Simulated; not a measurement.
# Bands of GeS along high-symmetry lines

A single layer of GeS with a rectangular cell, 2.6 Å from its lowest to its highest nuclei, with a = 4.519 Å and b = 3.641 Å in the plane. The plot shows bands taken from a PBE calculation by the program (a plane-wave cutoff of 420 eV and 6 × 7 × 1 k-points). Dots are the computed points. Zero is the top of the valence band.

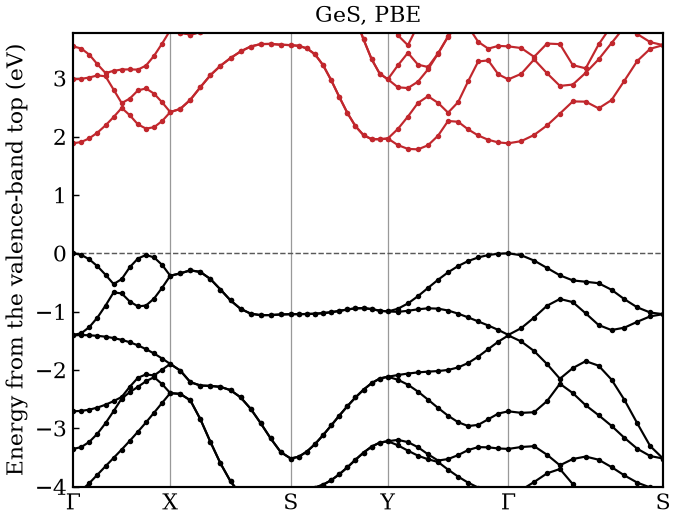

**Where on the path is the highest filled state?** At Γ.

**Where is the bottom of the conduction band?** Between Y and Γ (about 25 % of the way from Y).

**Is the gap on this path direct, and how large is it?** Indirect, 1.78 eV; the smallest vertical gap is 1.89 eV.

Gaps from PBE tend to fall short of measured ones, often by a third or more. Spin–orbit coupling isn't included.

Run time: 6.1 s on 4 threads of Arm Neoverse V2, shared host (SCF and bands, PBE, GeS, 4 atoms, k-mesh 6×7×1, cutoff 420 eV).
